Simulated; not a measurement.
## TaC (Fm-3m): free strain along [001] against strain, fitted and tested on a withheld row

The database entry behind the starting cell differs from later determinations by our own check (0.1 to 0.3 % short, probably kX units), so it need not match the best structure at ambient conditions.

System: TaC (Fm-3m), 1 C and 1 Ta in the cell. From the study “TaC (Fm-3m) under uniaxial strain along [110]”.

Method: DFT LDA, scalar-relativistic, plane waves, PAW; PAW set soft_1. Settings shared by all rows: cutoff 420 eV, 16×16×16 k-mesh. Spin-orbit coupling is left out, which can matter for the heavy elements here. The runs are without spin polarisation, although the cell has an odd electron count. The PAW files were made for PBE; the program adapts parts of them to the functional of the run, but their partial waves stay those of PBE, an approximation that was not tested in this session. Only the zone centre was solved, so an instability at another wavevector cannot show here.

Stress is positive in compression; energies are extrapolated to zero smearing, and E0 is that at rest; the edges not held and the atoms are relaxed in each cell; all runs use 16×16×16 k points and Methfessel-Paxton smearing of 0.2 eV.

Computed values, one withheld:

| strain (%) | free strain along [001] (%) |
| --- | --- |
| -4 | 0.2904 |
| -3 | 0.2215 |
| -2 | 0.1494 |
| -1 | 0.0754 |
| 0 | 0.0000 |
| 1 | ? |
| 2 | -0.1574 |
| 3 | -0.2531 |
| 4 | -0.3701 |

Choose a law, fit it, and give the withheld free strain along [001] (strain = 1 %).

**Law.** A free edge answers a strain in proportion at first, so a cubic holds the ratio and its change. In symbols, y = c0 + c1 x + c2 x² + c3 x³, both in %, with free strain along [001] in %.

**Fit.** Least squares on 8 rows gives c0 = 0.0045099, c1 = -0.07451, c2 = -0.002627 and c3 = -5.0473e-4.

| strain (%) | computed | fit | computed − fit |
| --- | --- | --- | --- |
| -4 | 0.2904 | 0.29282 | -0.00242 |
| -3 | 0.2215 | 0.21802 | 0.00348 |
| -2 | 0.1494 | 0.14706 | 0.00234 |
| -1 | 0.0754 | 0.07690 | -0.00150 |
| 0 | 0.0000 | 0.00451 | -0.00451 |
| 2 | -0.1574 | -0.15906 | 0.00166 |
| 3 | -0.2531 | -0.25629 | 0.00319 |
| 4 | -0.3701 | -0.36786 | -0.00224 |

At zero strain the ratio is −c1 = 0.0745, the Poisson ratio for this pair of directions.

**Prediction.** At strain = 1 % the law predicts -0.07313 %. The computed value is -0.0762 %, 0.00307 below the prediction (4.2 % of it). The row lies between fitted rows, so this is an interpolation. The miss is about equal to the rms residual of the fit, 0.00283.

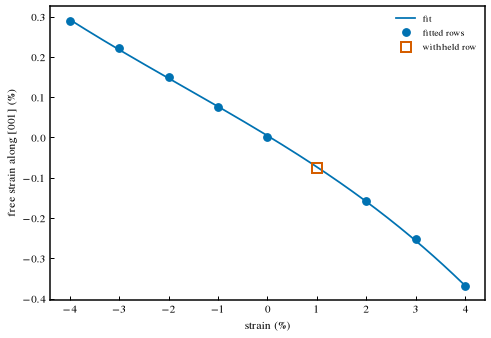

The rows, the fitted law and the withheld row.

Measured cost of this study's runs, whether or not they are used above (LDA, TaC, 2 atoms, k-mesh 16×16×16, cutoff 420 eV), all on 4 threads of Arm Neoverse V1, shared host:

| run | runs | wall time |
| --- | --- | --- |
| cell relaxation | 10 | 2.9 to 20 s each |
| DFPT phonons | 9 | 8.4 to 36 s each |

[Hosts, paths, dates, database ids (printed as entryN), source tags and the programs' standing remarks are cut or masked in the printed files.]
